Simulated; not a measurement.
## Run report: BHF2, single-point calculation

The run: single-point calculation of BHF2. Method and program: RKS r2SCAN-D4/def2-TZVPP.

The geometry comes from this level: PBE0-D4/def2-TZVP.

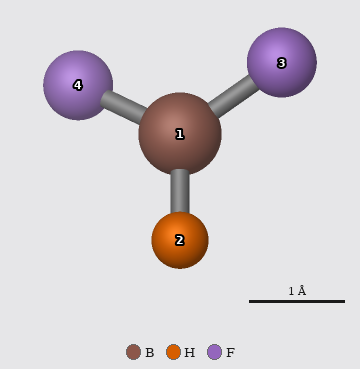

Fig. 1: The structure as given in the input (ball-and-stick view, seen at a tilt; atoms are numbered from 1 in the order of the input). Bond lengths as drawn: B–F 1.31 Å and B–H 1.19 Å.

## The input
```yaml
crystal:
  periodic: [false, false, false]
  atoms:
    - {symbol: B, position_ang: [-0.421011, -1.490100, 0.042070]}
    - {symbol: H, position_ang: [-1.081680, -1.245303, 1.002536]}
    - {symbol: F, position_ang: [-0.926438, -1.398764, -1.166536]}
    - {symbol: F, position_ang: [0.833599, -1.859182, 0.161477]}
basis:
  gaussian: {orbitals: def2-TZVPP}
hamiltonian: {xc: r2scan, dispersion: d4}
```

Launch command:
```bash
dft run in.yaml --threads 4 --pin off --events-out ev --progress --plain --max-ram 9574MiB
```

## What the program printed
```
Functional definition: r2SCAN
  name "r2SCAN"
  cite "Furness, Kaplan, Ning, Perdew & Sun, J. Phys. Chem. Lett. 11, 8208 (2020) doi:10.1021/acs.jpclett.0c02405"
  cite "Furness, Kaplan, Ning, Perdew & Sun, J. Phys. Chem. Lett. 11, 9248 (2020) doi:10.1021/acs.jpclett.0c03077"
  parent r2scan
  parameter k0 = 0.174
  parameter k1 = 0.065
  parameter a1 = 4.9479
  exchange = r2scan_x(k0 = k0, k1 = k1, a1 = a1)
  correlation = r2scan_c
540 factors; their error is unknown
mean field evaluation 1: about -6127.4988 eV, gradient 3.8e1 eV
mean field evaluation 2: about -6125.2321 eV, gradient 5.7e1 eV
mean field evaluation 4: about -6129.3477 eV, gradient 5.9e-1 eV
mean field evaluation 8: about -6129.3443 eV, gradient 2.2e-1 eV
mean field evaluation 16: about -6129.3443 eV, gradient 2.0e-5 eV
mean field -6129.34431285 eV, -225.2492488784 hartree, gradient 7.9e-6 eV, S^2 0.000000; 0 other end points of the search recorded, 0 dependent functions left out
reference -6129.34432234 eV, -225.2492492272 hartree; 12, 12 occupied and 95, 95 virtual orbitals, 540 factors
Total energy: -6129.35101337 eV, -225.2494951179 hartree
```

## Key numbers

```json
{"quantity": "outcome", "value": "converged"}
{"quantity": "total energy", "value": "−6129.3510 eV"}
{"quantity": "mean-field energy", "value": "−6129.3443 eV"}
{"quantity": "dispersion energy", "value": "−0.0067 eV"}
{"quantity": "SCF solution under orbital rotations", "value": "stable"}
{"quantity": "hardware", "value": "4 threads of Arm Neoverse V2, 23 GiB of memory available, shared host"}
{"quantity": "wall time", "value": "0.85 s (CPU time 2.4 s)"}
{"quantity": "peak memory", "value": "0.4 GiB"}
```
